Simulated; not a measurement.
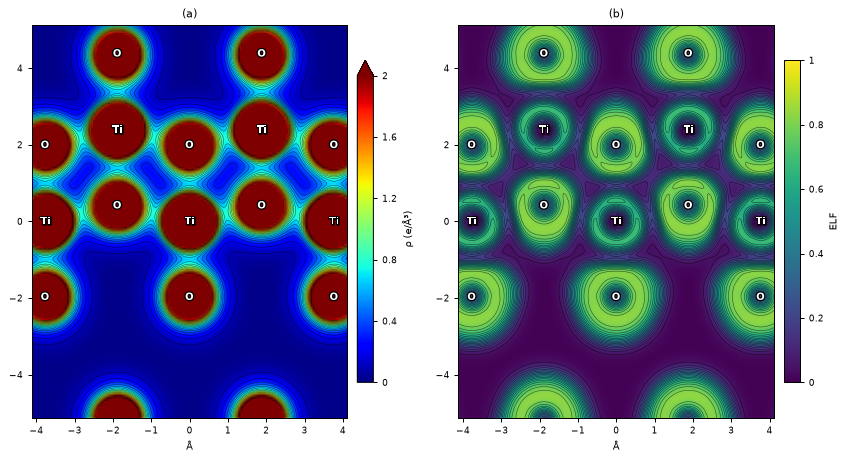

Figure. TiO2. (a) valence electron density; (b) ELF on the (010) plane of the conventional cell.

Space group I4₁/amd.

Method: Kohn-Sham DFT of a periodic cell, PBEsol, built-in PAW.

In a PAW calculation such maps are meaningful between the atoms, not at the nuclei.

Question: What do the fields say about this system?

Answer: Atoms in the plane: Ti and O. Ti–O (1.93 Å): ρ at the midpoint is about 0.76 e/Å³; the ELF peaks at about 0.80 in the valence shell of O, 0.6 Å from its nucleus, and is about 0.20 at the midpoint: no shared electron pair shows on this line. Ti–O (1.98 Å): the density is about 0.68 e/Å³ at the midpoint; the ELF peaks at about 0.85 in the valence shell of O, 0.6 Å from its nucleus, and is about 0.20 at the midpoint (no localised pair shows between them). Between the atoms the lowest density in this plane is 0.02 e/Å³. The features right at Ti lie inside the PAW spheres, where the map follows smoothed inner orbitals and isn't to be read closely.

Question: Does the calculation give a band gap?

Answer: It is gapped, with a Kohn–Sham gap of 2.1 eV on the k-point mesh (the band edges may lie off the mesh, which would make the gap smaller).

Time and hardware: the PBEsol cell relaxation behind this (6 atoms in its input) took 57 s of wall time on 2 threads of Arm Neoverse V2, with a peak memory of 0.5 GiB. The command was `dft run input.yaml --threads 2 --pin off --max-ram 5632MiB --backend cpu --events-out ev --progress --plain --runs-dir out`. The host was shared, and the program was a development build.
